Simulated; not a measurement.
# CdTe: the dielectric function

CdTe in the cubic space group F4̄3m; a = 6.480 Å. The run used PBEsol, from independent transitions between the bands, on a mesh of 10 × 10 × 10 k-points with the bands interpolated in between, with Gaussian lines of 0.17 eV full width.

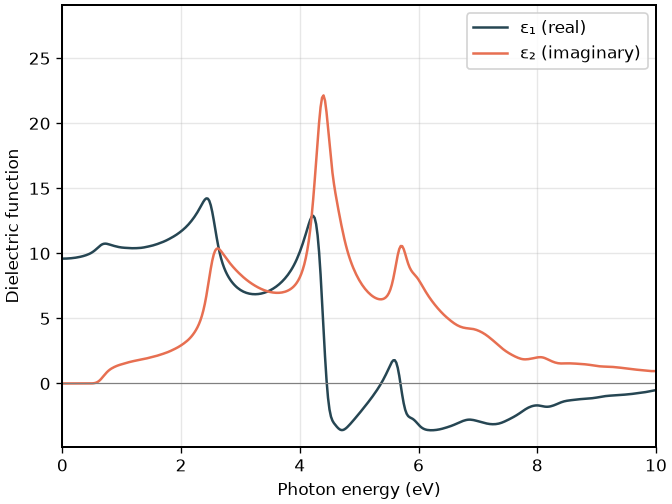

With the ions held still, the dielectric constant at zero frequency is 9.60; its root, 3.10, is the refractive index between the lattice vibrations and the gap. ε₂ is largest at 4.4 eV, where it reaches 22.1, with further clear peaks at 2.6 and 5.7 eV. ε₁ first turns negative at 4.5 eV. The smallest vertical gap is 0.66 eV; what little ε₂ shows below it comes from the line width.

Excitons are missing, so measured absorption is stronger near its onset. Local fields are left out too. PBEsol as a rule gives too small a gap, while the missing spin–orbit coupling, sizeable for Te, as a rule widens it.

Unless a measurement is named, the values are calculated.

Measured cost: 60 s on 4 threads of AMD EPYC (Zen 3), shared host (SCF, optical response and bands, PBEsol, CdTe, 2 atoms, k-mesh 6×6×6, cutoff 420 eV, dense mesh 10×10×10).
